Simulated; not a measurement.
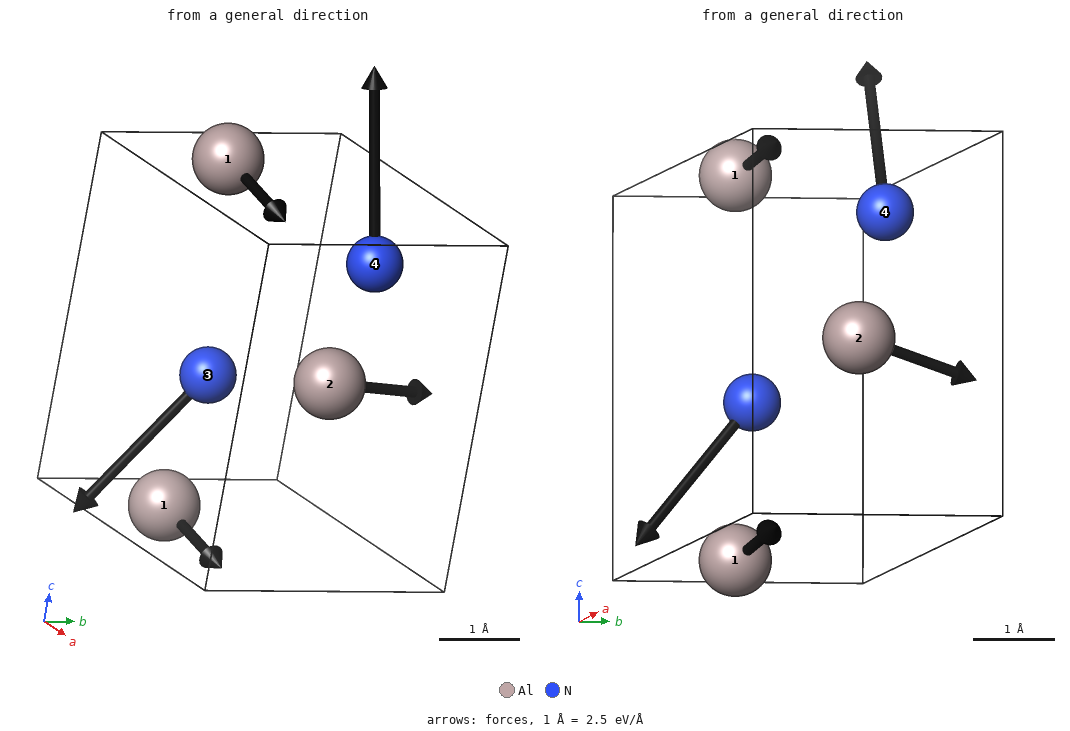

The figure gives a spheres-only picture of the atoms, viewed from two general directions. The wireframe shows the cell (the run's own, in a reduced setting). The arrows are the computed forces on the atoms.

System: AlN. Computational set-up: DFT PBE, scalar-relativistic, plane waves, PAW, a kinetic-energy cutoff of 420 eV, k-points about 0.31 Å⁻¹ apart, Gaussian smearing of 0.05 eV, no spin polarisation.

Q: Is the structure at rest?

A: No. The atoms still feel forces of up to about 5.4 eV/Å, far above a usual threshold of 0.01 to 0.03 eV/Å.

Q: How do the mean forces compare between the elements?

A: Mean magnitudes: about Al 2.8 eV/Å, N 5.4 eV/Å.

The structure comes from a structure as deposited in the Crystallography Open Database. The cell was then strained or its atoms displaced on purpose. It was run through an electronic-structure code as a DFT input.

Time and hardware: the PBE single point behind this (4 atoms in its input) needed 13 s on one thread of Arm Neoverse V2, with a peak memory of 0.44 GiB. The host was shared, and the program was a development build.
